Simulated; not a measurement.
# Molecular dynamics of GeNH₃S

The run: molecular dynamics of GeNH₃S, SMILES [NH2][Ge][SH]. Method and program: RKS r2SCAN-d3bj/6-31G*.

The geometry comes from this level: PBE0-D4/def2-TZVP. Figures and captions count atoms from 1; the log counts them from 0 in places.

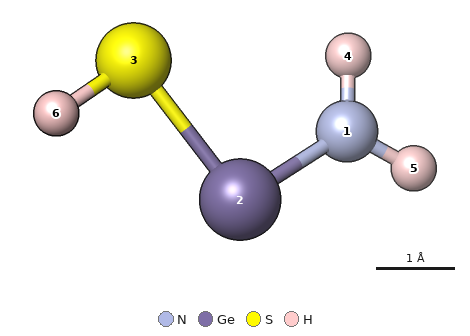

Figure 1. The structure as given in the input (ball-and-stick view, seen at a tilt; atoms are numbered from 1 in the order of the input). Sticks mark near contacts. Bond lengths as drawn: Ge–N 1.82 Å, Ge–S 2.25 Å, H–N 1.01 Å and H–S 1.34 Å.

Input file
```yaml
crystal:
  periodic: [false, false, false]
  atoms:
    - {symbol: N, position_ang: [-0.871871, 0.220777, -0.866337]}
    - {symbol: Ge, position_ang: [0.221710, -1.062323, -0.187215]}
    - {symbol: S, position_ang: [1.168178, 0.278512, 1.359173]}
    - {symbol: H, position_ang: [-0.938025, 1.179620, -0.562130]}
    - {symbol: H, position_ang: [-1.499411, 0.011984, -1.625684]}
    - {symbol: H, position_ang: [1.961618, -0.692569, 1.836093]}
basis:
  gaussian: {orbitals: "6-31G*"}
hamiltonian: {xc: {name: r2SCAN}, dispersion: d3bj}
md: {timestep: 1 fs, n_steps: 20, ensemble: nvt_nose_hoover, temperature: 1000, initial_velocities: maxwell_boltzmann, seed: 660}
```

Launched with:
```bash
dft run in.yaml --threads 4 --pin off --events-out ev --progress --plain --max-ram 10444MiB
```

What the program printed
```
Warning: the engine holds no damping parameters fitted to this dispersion correction and functional, so the run takes those fitted to r2scan beside the three-body term, which d3bj leaves out (hamiltonian.dispersion, under Limitations)
Functional definition: r2SCAN
  name "r2SCAN"
  cite "Furness, Kaplan, Ning, Perdew & Sun, J. Phys. Chem. Lett. 11, 8208 (2020) doi:10.1021/acs.jpclett.0c02405"
  cite "Furness, Kaplan, Ning, Perdew & Sun, J. Phys. Chem. Lett. 11, 9248 (2020) doi:10.1021/acs.jpclett.0c03077"
  parent r2scan
  parameter k0 = 0.174
  parameter k1 = 0.065
  parameter a1 = 4.9479
  exchange = r2scan_x(k0 = k0, k1 = k1, a1 = a1)
  correlation = r2scan_c
885 factors; their error is unknown
mean field evaluation 1: about -68876.2957 eV, gradient 5.9e1 eV
mean field evaluation 2: about -68834.8690 eV, gradient 1.2e2 eV
mean field evaluation 4: about -68883.0976 eV, gradient 8.8e0 eV
mean field evaluation 8: about -68883.3697 eV, gradient 5.0e-2 eV
mean field evaluation 16: about -68883.3423 eV, gradient 1.6e-5 eV
mean field -68883.34234094 eV, -2531.4161402231 hartree, gradient 1.6e-5 eV, S^2 0.000000; 0 other end points of the search recorded, 0 dependent functions left out
the calculation of the forces begins
reference -68883.34234965 eV, -2531.4161405433 hartree; 29, 29 occupied and 46, 46 virtual orbitals, 885 factors
md step     0: t =     0.00 fs  T =  1000.0 K  F+E_penalty+E_count = -68883.37666675 eV  E_kin = 0.517040 eV  conserved = -68882.85962675 eV  (28 SCF iters)
these checks for a lower state are left out or cut short: starts, cluster_reference, orbital_swaps, neighbouring_geometries, increment
885 factors; their error is unknown
mean field -68883.31559626 eV, -2531.4151573744 hartree, gradient 1.9e-5 eV, S^2 0.000000; 0 other end points of the search recorded, 0 dependent functions left out
[... from here on the field's lines of each further geometry are left out, up to the last ...]
md step     1: t =     1.00 fs  T =   952.5 K  F+E_penalty+E_count = -68883.34993278 eV  E_kin = 0.492481 eV  conserved = -68882.85745254 eV  (30 SCF iters, 3 dispersion substeps)
md step     2: t =     2.00 fs  T =   843.9 K  F+E_penalty+E_count = -68883.29044416 eV  E_kin = 0.436348 eV  conserved = -68882.85410201 eV  (31 SCF iters, 3 dispersion substeps)
md step     3: t =     3.00 fs  T =   764.6 K  F+E_penalty+E_count = -68883.24862663 eV  E_kin = 0.395313 eV  conserved = -68882.85333713 eV  (30 SCF iters, 3 dispersion substeps)
md step     4: t =     4.00 fs  T =   736.9 K  F+E_penalty+E_count = -68883.23675301 eV  E_kin = 0.380990 eV  conserved = -68882.85582125 eV  (31 SCF iters, 3 dispersion substeps)
md step     5: t =     5.00 fs  T =   693.8 K  F+E_penalty+E_count = -68883.21766873 eV  E_kin = 0.358726 eV  conserved = -68882.85905275 eV  (30 SCF iters, 3 dispersion substeps)
md step     6: t =     6.00 fs  T =   564.7 K  F+E_penalty+E_count = -68883.14879435 eV  E_kin = 0.291992 eV  conserved = -68882.85697902 eV  (30 SCF iters, 3 dispersion substeps)
md step     7: t =     7.00 fs  T =   414.8 K  F+E_penalty+E_count = -68883.06553228 eV  E_kin = 0.214471 eV  conserved = -68882.85131041 eV  (30 SCF iters, 3 dispersion substeps)
md step     8: t =     8.00 fs  T =   366.8 K  F+E_penalty+E_count = -68883.04321403 eV  E_kin = 0.189673 eV  conserved = -68882.85387191 eV  (31 SCF iters, 3 dispersion substeps)
md step     9: t =     9.00 fs  T =   372.6 K  F+E_penalty+E_count = -68883.05012782 eV  E_kin = 0.192630 eV  conserved = -68882.85793128 eV  (31 SCF iters, 3 dispersion substeps)
md step    10: t =    10.00 fs  T =   331.7 K  F+E_penalty+E_count = -68883.02706002 eV  E_kin = 0.171483 eV  conserved = -68882.85613040 eV  (32 SCF iters, 3 dispersion substeps)
md step    11: t =    11.00 fs  T =   273.2 K  F+E_penalty+E_count = -68882.99366131 eV  E_kin = 0.141277 eV  conserved = -68882.85306152 eV  (32 SCF iters, 3 dispersion substeps)
md step    12: t =    12.00 fs  T =   276.9 K  F+E_penalty+E_count = -68882.99473506 eV  E_kin = 0.143191 eV  conserved = -68882.85235469 eV  (32 SCF iters, 3 dispersion substeps)
md step    13: t =    13.00 fs  T =   361.6 K  F+E_penalty+E_count = -68883.04074507 eV  E_kin = 0.186967 eV  conserved = -68882.85476852 eV  (31 SCF iters, 3 dispersion substeps)
md step    14: t =    14.00 fs  T =   461.5 K  F+E_penalty+E_count = -68883.09533122 eV  E_kin = 0.238627 eV  conserved = -68882.85795291 eV  (30 SCF iters, 3 dispersion substeps)
md step    15: t =    15.00 fs  T =   505.3 K  F+E_penalty+E_count = -68883.11609209 eV  E_kin = 0.261248 eV  conserved = -68882.85642462 eV  (30 SCF iters, 3 dispersion substeps)
md step    16: t =    16.00 fs  T =   536.7 K  F+E_penalty+E_count = -68883.12809622 eV  E_kin = 0.277484 eV  conserved = -68882.85257619 eV  (30 SCF iters, 3 dispersion substeps)
md step    17: t =    17.00 fs  T =   633.3 K  F+E_penalty+E_count = -68883.18066591 eV  E_kin = 0.327420 eV  conserved = -68882.85566967 eV  (32 SCF iters, 3 dispersion substeps)
md step    18: t =    18.00 fs  T =   731.6 K  F+E_penalty+E_count = -68883.23396957 eV  E_kin = 0.378278 eV  conserved = -68882.85867831 eV  (30 SCF iters, 3 dispersion substeps)
md step    19: t =    19.00 fs  T =   752.5 K  F+E_penalty+E_count = -68883.24239676 eV  E_kin = 0.389071 eV  conserved = -68882.85694681 eV  (32 SCF iters, 3 dispersion substeps)
the calculation of the forces begins
reference -68883.19116401 eV, -2531.4105845736 hartree; 29, 29 occupied and 46, 46 virtual orbitals, 885 factors
885 factors; their error is unknown
mean field evaluation 192: about -68883.1912 eV, gradient 1.1e-4 eV
mean field -68883.19115533 eV, -2531.4105842544 hartree, gradient 2.7e-5 eV, S^2 0.000000; 1 other end points of the search recorded, 0 dependent functions left out
the calculation of the forces begins
reference -68883.19116401 eV, -2531.4105845736 hartree; 29, 29 occupied and 46, 46 virtual orbitals, 885 factors
md step    20: t =    20.00 fs  T =   726.1 K  F+E_penalty+E_count = -68883.22579928 eV  E_kin = 0.375401 eV  conserved = -68882.85467153 eV  (30 SCF iters, 3 dispersion substeps)
```

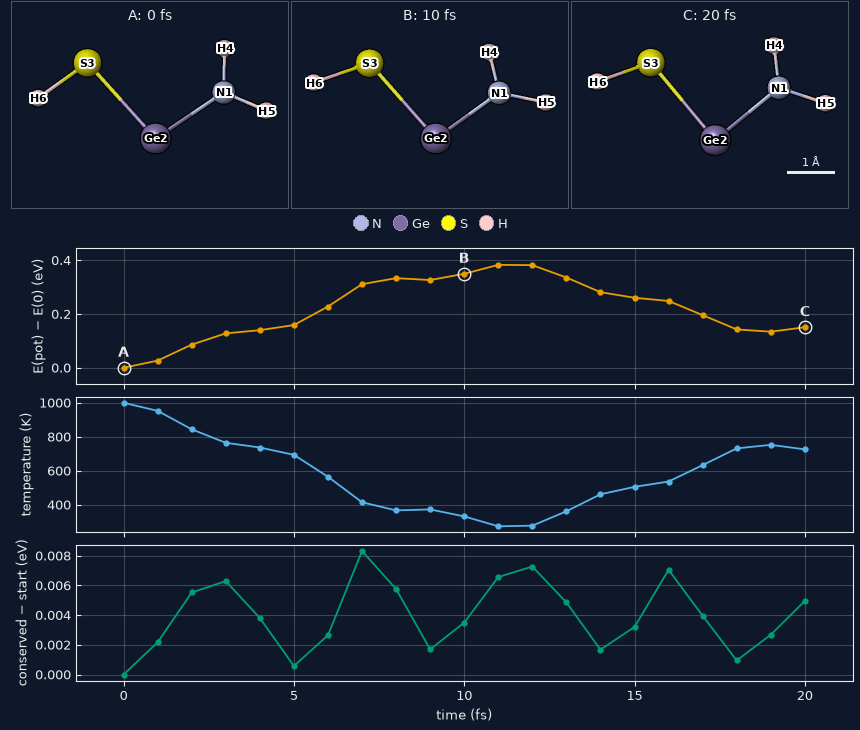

Figure 2. Frames of the molecular dynamics (ball-and-stick, seen at a tilt) above the curves, on which the letters mark them. The trajectory kept here has 21 frames over 20 fs. The temperature starts at 1000 K, ranges from 273 to 1000 K and averages 508 K over the second half. The potential energy ends 0.151 eV above its first value. The conserved quantity stays within 0.0083 eV. After an unweighted best fit of the last frame on the first, the root-mean-square displacement is 0.17 Å.

```
Total energy: -68883.22580796 eV, -2531.4118577152 hartree
Atom 0 at    -0.776631     0.310438    -0.781384 Å, force    -1.651656    -0.441470    -1.546866 eV/Å
Atom 1 at     0.223456    -1.094420    -0.190259 Å, force     0.075571    -0.103444    -0.277011 eV/Å
Atom 2 at     1.111041     0.295560     1.323313 Å, force     0.855827     0.095144     0.683935 eV/Å
Atom 3 at    -0.839752     1.209665    -0.320180 Å, force     0.029990     0.175953    -0.068566 eV/Å
Atom 4 at    -1.524115     0.183897    -1.522747 Å, force     1.214095     0.207562     1.324839 eV/Å
Atom 5 at     2.256111    -0.369918     1.670636 Å, force    -0.523827     0.066254    -0.116332 eV/Å
Dipole moment:    -0.203646    -0.032671    -0.232850 e Å
```

Trajectory as extended XYZ (Å, eV, eV/Å), 21 frames, from step=0 to step=20
```
6
Properties=species:S:1:pos:R:3:forces:R:3 step=0 time_fs=0.0 energy=-68883.37667 temperature=1000.0
N    -0.8719    0.2208   -0.8663    0.0473  -0.0394   0.0360
Ge    0.2217   -1.0623   -0.1872    0.0239  -0.2860  -0.0865
S     1.1682    0.2785    1.3592   -0.0185   0.2436   0.0755
H    -0.9380    1.1796   -0.5621   -0.0133   0.2737   0.0924
H    -1.4994    0.0120   -1.6257   -0.1585  -0.0744  -0.2001
H     1.9616   -0.6926    1.8361    0.1191  -0.1175   0.0828
6
Properties=species:S:1:pos:R:3:forces:R:3 step=1 time_fs=1.0 energy=-68883.34993 temperature=952.5
N    -0.8594    0.2142   -0.8592   -1.0200   0.2459  -0.9839
Ge    0.2204   -1.0611   -0.1875    0.2604  -0.7190  -0.0316
S     1.1647    0.2774    1.3558   -0.0662   0.4457   0.1094
H    -0.9156    1.1676   -0.5202   -0.0649   0.0914  -0.0562
H    -1.5167    0.0282   -1.6438    0.7394   0.1726   0.8833
H     1.9903   -0.6564    1.8413    0.1513  -0.2368   0.0789
6
Properties=species:S:1:pos:R:3:forces:R:3 step=2 time_fs=2.0 energy=-68883.29044 temperature=843.9
N    -0.8476    0.2078   -0.8528   -1.7145   0.7717  -1.4937
Ge    0.2191   -1.0600   -0.1878    0.5056  -1.1577   0.0278
S     1.1611    0.2764    1.3525   -0.0391   0.5531   0.1887
H    -0.8938    1.1565   -0.4788   -0.1142  -0.1545  -0.2454
H    -1.5270    0.0461   -1.6534    1.2519   0.2518   1.4894
H     2.0204   -0.6224    1.8473    0.1105  -0.2644   0.0331
6
Properties=species:S:1:pos:R:3:forces:R:3 step=3 time_fs=3.0 energy=-68883.24863 temperature=764.6
N    -0.8370    0.2020   -0.8474   -1.9734   1.3568  -1.4958
Ge    0.2179   -1.0591   -0.1881    0.7465  -1.5789   0.0874
S     1.1576    0.2756    1.3493    0.0655   0.5765   0.3094
H    -0.8730    1.1439   -0.4397   -0.1582  -0.3392  -0.4178
H    -1.5253    0.0664   -1.6488    1.3256   0.1994   1.5691
H     2.0516   -0.5910    1.8536   -0.0059  -0.2146  -0.0523
6
Properties=species:S:1:pos:R:3:forces:R:3 step=4 time_fs=4.0 energy=-68883.23675 temperature=736.9
N    -0.8277    0.1971   -0.8431   -1.7713   1.8515  -1.0307
Ge    0.2168   -1.0583   -0.1884    0.9708  -1.9641   0.1414
S     1.1540    0.2749    1.3462    0.2219   0.5530   0.4525
H    -0.8538    1.1281   -0.4047   -0.1938  -0.3748  -0.5212
H    -1.5108    0.0886   -1.6291    0.9441   0.0605   1.1176
H     2.0827   -0.5617    1.8594   -0.1717  -0.1260  -0.1596
6
Properties=species:S:1:pos:R:3:forces:R:3 step=5 time_fs=5.0 energy=-68883.21767 temperature=693.8
N    -0.8197    0.1934   -0.8394   -1.0873   2.1668  -0.1245
Ge    0.2158   -1.0579   -0.1887    1.1692  -2.3030   0.1842
S     1.1506    0.2745    1.3432    0.3884   0.5257   0.5931
H    -0.8364    1.1087   -0.3746   -0.2186  -0.2279  -0.5229
H    -1.4874    0.1114   -1.5988    0.0934  -0.1195   0.1344
H     2.1122   -0.5335    1.8636   -0.3450  -0.0420  -0.2643
6
Properties=species:S:1:pos:R:3:forces:R:3 step=6 time_fs=6.0 energy=-68883.14879 temperature=564.7
N    -0.8124    0.1913   -0.8358   -0.1168   2.2519   0.9760
Ge    0.2149   -1.0577   -0.1889    1.3379  -2.5952   0.2133
S     1.1472    0.2741    1.3403    0.5237   0.5273   0.7095
H    -0.8212    1.0871   -0.3495   -0.2333   0.0840  -0.4179
H    -1.4630    0.1331   -1.5672   -1.0280  -0.2735  -1.1368
H     2.1384   -0.5058    1.8654   -0.4836   0.0054  -0.3442
6
Properties=species:S:1:pos:R:3:forces:R:3 step=7 time_fs=7.0 energy=-68883.06553 temperature=414.8
N    -0.8052    0.1907   -0.8316    0.4676   2.1167   1.5354
Ge    0.2143   -1.0579   -0.1892    1.4803  -2.8476   0.2313
S     1.1440    0.2740    1.3377    0.5975   0.5734   0.7881
H    -0.8081    1.0662   -0.3285   -0.2431   0.4879  -0.2402
H    -1.4485    0.1521   -1.5464   -1.7468  -0.3309  -1.9307
H     2.1599   -0.4780    1.8638   -0.5554   0.0005  -0.3840
6
Properties=species:S:1:pos:R:3:forces:R:3 step=8 time_fs=8.0 energy=-68883.04321 temperature=366.8
N    -0.7977    0.1915   -0.8263    0.0224   1.9113   0.9292
Ge    0.2138   -1.0584   -0.1894    1.5993  -3.0630   0.2428
S     1.1410    0.2740    1.3353    0.5926   0.6646   0.8226
H    -0.7974    1.0501   -0.3097   -0.2561   0.8446  -0.0739
H    -1.4507    0.1680   -1.5441   -1.4158  -0.2988  -1.5438
H     2.1762   -0.4502    1.8586   -0.5423  -0.0586  -0.3769
6
Properties=species:S:1:pos:R:3:forces:R:3 step=9 time_fs=9.0 energy=-68883.05013 temperature=372.6
N    -0.7902    0.1937   -0.8204   -1.1169   1.8651  -0.3426
Ge    0.2135   -1.0594   -0.1895    1.6872  -3.2269   0.2467
S     1.1382    0.2742    1.3332    0.5050   0.7916   0.8123
H    -0.7891    1.0420   -0.2916   -0.2754   0.9845  -0.0297
H    -1.4665    0.1810   -1.5566   -0.3590  -0.2502  -0.3624
H     2.1872   -0.4229    1.8497   -0.4410  -0.1641  -0.3244
6
Properties=species:S:1:pos:R:3:forces:R:3 step=10 time_fs=10.0 energy=-68883.02706 temperature=331.7
N    -0.7834    0.1972   -0.8147   -2.1556   2.0686  -1.3437
Ge    0.2135   -1.0608   -0.1896    1.7293  -3.3112   0.2381
S     1.1355    0.2746    1.3313    0.3469   0.9363   0.7633
H    -0.7835    1.0434   -0.2738   -0.2931   0.8271  -0.1617
H    -1.4857    0.1916   -1.5726    0.6387  -0.2210   0.7408
H     2.1940   -0.3972    1.8378   -0.2662  -0.2998  -0.2368
6
Properties=species:S:1:pos:R:3:forces:R:3 step=11 time_fs=11.0 energy=-68882.99366 temperature=273.2
N    -0.7781    0.2020   -0.8099   -2.7106   2.4050  -1.7117
Ge    0.2137   -1.0626   -0.1897    1.7133  -3.2908   0.2126
S     1.1329    0.2754    1.3296    0.1521   1.0723   0.6913
H    -0.7807    1.0527   -0.2576   -0.2957   0.4606  -0.4106
H    -1.4988    0.2001   -1.5815    1.1947  -0.2066   1.3519
H     2.1983   -0.3744    1.8236   -0.0537  -0.4406  -0.1335
6
Properties=species:S:1:pos:R:3:forces:R:3 step=12 time_fs=12.0 energy=-68882.99474 temperature=276.9
N    -0.7747    0.2086   -0.8063   -2.7346   2.6722  -1.5196
Ge    0.2142   -1.0649   -0.1898    1.6351  -3.1540   0.1684
S     1.1304    0.2764    1.3282   -0.0247   1.1676   0.6207
H    -0.7807    1.0664   -0.2452   -0.2756   0.0671  -0.6527
H    -1.5004    0.2066   -1.5775    1.2591  -0.1983   1.4242
H     2.2021   -0.3558    1.8080    0.1406  -0.5547  -0.0410
6
Properties=species:S:1:pos:R:3:forces:R:3 step=13 time_fs=13.0 energy=-68883.04075 temperature=361.6
N    -0.7732    0.2170   -0.8037   -2.2354   2.7191  -0.8871
Ge    0.2148   -1.0675   -0.1898    1.4998  -2.9071   0.1068
S     1.1278    0.2778    1.3269   -0.1219   1.1928   0.5772
H    -0.7833    1.0807   -0.2392   -0.2344  -0.1975  -0.7841
H    -1.4900    0.2113   -1.5598    0.8368  -0.1960   0.9723
H     2.2072   -0.3425    1.7921    0.2551  -0.6112   0.0149
6
Properties=species:S:1:pos:R:3:forces:R:3 step=14 time_fs=14.0 energy=-68883.09533 temperature=461.5
N    -0.7731    0.2273   -0.8018   -1.2397   2.4912   0.0934
Ge    0.2156   -1.0706   -0.1899    1.3200  -2.5725   0.0332
S     1.1252    0.2796    1.3258   -0.0981   1.1325   0.5759
H    -0.7882    1.0932   -0.2406   -0.1799  -0.2482  -0.7538
H    -1.4716    0.2140   -1.5328   -0.0513  -0.2104   0.0306
H     2.2148   -0.3350    1.7764    0.2491  -0.5925   0.0207
6
Properties=species:S:1:pos:R:3:forces:R:3 step=15 time_fs=15.0 energy=-68883.11609 temperature=505.3
N    -0.7740    0.2392   -0.7997   -0.0108   2.0081   1.1250
Ge    0.2167   -1.0740   -0.1899    1.1137  -2.1830  -0.0440
S     1.1226    0.2817    1.3249    0.0459   0.9938   0.6130
H    -0.7948    1.1033   -0.2492   -0.1243  -0.0606  -0.5579
H    -1.4537    0.2148   -1.5055   -1.1496  -0.2552  -1.1189
H     2.2248   -0.3332    1.7608    0.1250  -0.5030  -0.0171
6
Properties=species:S:1:pos:R:3:forces:R:3 step=16 time_fs=16.0 energy=-68883.12810 temperature=536.7
N    -0.7749    0.2526   -0.7970    0.7519   1.3211   1.5133
Ge    0.2178   -1.0777   -0.1899    0.8991  -1.7708  -0.1146
S     1.1200    0.2841    1.3241    0.2679   0.8022   0.6693
H    -0.8026    1.1128   -0.2632   -0.0809   0.3216  -0.2430
H    -1.4468    0.2131   -1.4888   -1.7652  -0.3073  -1.7488
H     2.2359   -0.3362    1.7450   -0.0728  -0.3668  -0.0761
6
Properties=species:S:1:pos:R:3:forces:R:3 step=17 time_fs=17.0 energy=-68883.18067 temperature=633.3
N    -0.7752    0.2669   -0.7931    0.4904   0.5224   0.8044
Ge    0.2191   -1.0817   -0.1900    0.6867  -1.3551  -0.1727
S     1.1175    0.2868    1.3236    0.5063   0.5909   0.7205
H    -0.8112    1.1254   -0.2795   -0.0577   0.7431   0.0762
H    -1.4567    0.2085   -1.4890   -1.3441  -0.2849  -1.2983
H     2.2464   -0.3427    1.7285   -0.2817  -0.2163  -0.1301
6
Properties=species:S:1:pos:R:3:forces:R:3 step=18 time_fs=18.0 energy=-68883.23397 temperature=731.6
N    -0.7752    0.2816   -0.7887   -0.4104  -0.1625  -0.4147
Ge    0.2205   -1.0858   -0.1900    0.4781  -0.9397  -0.2183
S     1.1151    0.2896    1.3233    0.7051   0.3901   0.7464
H    -0.8203    1.1451   -0.2951   -0.0461   0.9418   0.2403
H    -1.4796    0.2011   -1.5015   -0.2801  -0.1484  -0.1942
H     2.2542   -0.3513    1.7107   -0.4466  -0.0814  -0.1596
6
Properties=species:S:1:pos:R:3:forces:R:3 step=19 time_fs=19.0 energy=-68883.24240 temperature=752.5
N    -0.7755    0.2962   -0.7846   -1.2301  -0.4839  -1.2851
Ge    0.2220   -1.0901   -0.1901    0.2734  -0.5224  -0.2530
S     1.1130    0.2925    1.3232    0.8271   0.2210   0.7351
H    -0.8299    1.1739   -0.3084   -0.0220   0.7271   0.1652
H    -1.5051    0.1923   -1.5159    0.6840   0.0414   0.7931
H     2.2577   -0.3607    1.6914   -0.5323   0.0168  -0.1553
6
Properties=species:S:1:pos:R:3:forces:R:3 step=20 time_fs=20.0 energy=-68883.22580 temperature=726.1
N    -0.7766    0.3104   -0.7814   -1.6517  -0.4415  -1.5469
Ge    0.2235   -1.0944   -0.1903    0.0756  -0.1034  -0.2770
S     1.1110    0.2956    1.3233    0.8558   0.0951   0.6839
H    -0.8398    1.2097   -0.3202    0.0300   0.1760  -0.0686
H    -1.5241    0.1839   -1.5227    1.2141   0.2076   1.3248
H     2.2561   -0.3699    1.6706   -0.5238   0.0663  -0.1163
```

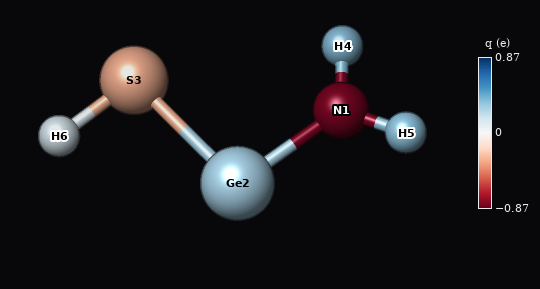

Figure 3. Mulliken charges, as the colour of each atom (ball-and-stick view, seen at a tilt; atoms are numbered from 1 in the order of the input). By element: N −0.83, Ge +0.29, S −0.30 and H +0.13 to +0.36 e.

Results in brief

| quantity | value |
| --- | --- |
| outcome | finished |
| mean temperature over the second half | 508 K |
| trajectory | 20 steps, 20 fs |
| ensemble | nvt_nose_hoover |
| temperature in the input | 1000 K |
| time step | 1 fs |
| potential energy (last step) | −68883.2258 eV |
| mean-field energy (last step) | −68883.1912 eV |
| dispersion energy (last step) | −0.0346 eV |
| SCF solution under orbital rotations (last step) | stable |
| largest force (length of the vector) (last step) | 2.306 eV/Å |
| dipole moment (last step) | 1.49 D |
| hardware | 4 threads of Arm Neoverse V2, 23 GiB of memory available, shared host |
| wall time | 22 s (CPU time 81 s) |
| peak memory | 0.16 GiB |

Remarks

Warnings of the run: the dispersion correction has no parameters fitted for this combination and takes those fitted for r2SCAN with other terms. So short a trajectory is not equilibrated. The temperature stays far from the 1000 K of the thermostat over the second half: the run isn't equilibrated.
